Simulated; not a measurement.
# Magnetic order in a calculation of EuIr₂

EuIr₂, cubic, space group Fd3̄m (No. 227). Collinear spins, LDA+U. Red arrows stand for moments up, blue ones for moments down; the arrows' direction in space is only a way to draw them. Other atoms are drawn small. Thin lines mark a cell that repeats in the calculation.

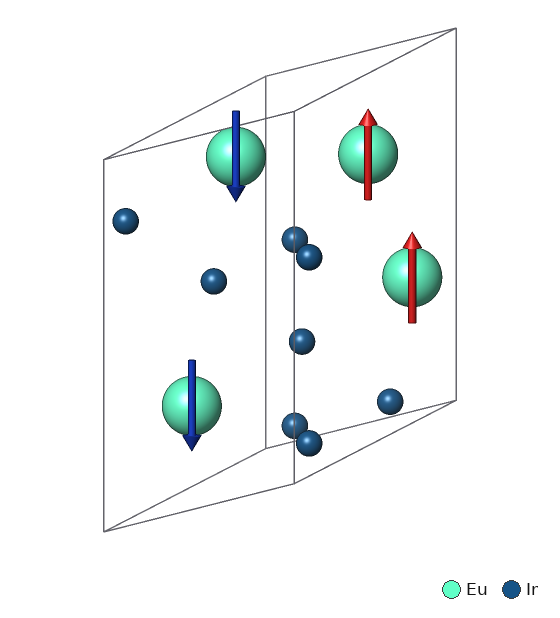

The Eu atoms carry 6.82 μB each, as the program attributes them to the atoms. Counted once each, as many moments point up as down, so the order is antiferromagnetic. Seen from any one Eu atom, of the 4 Eu at 3.31 Å, 1 is parallel and 3 antiparallel; of the 12 Eu at 5.40 Å, 6 are parallel and 6 antiparallel; of the 12 Eu at 6.33 Å, 9 are parallel and 3 antiparallel. One run doesn't tell whether another order has a lower energy.

Run time: 56 s on 4 threads of Arm Neoverse V2, shared host (SCF, LDA+U, spin-polarised, EuIr2, 12 atoms, k-mesh 8×8×4, cutoff 420 eV).
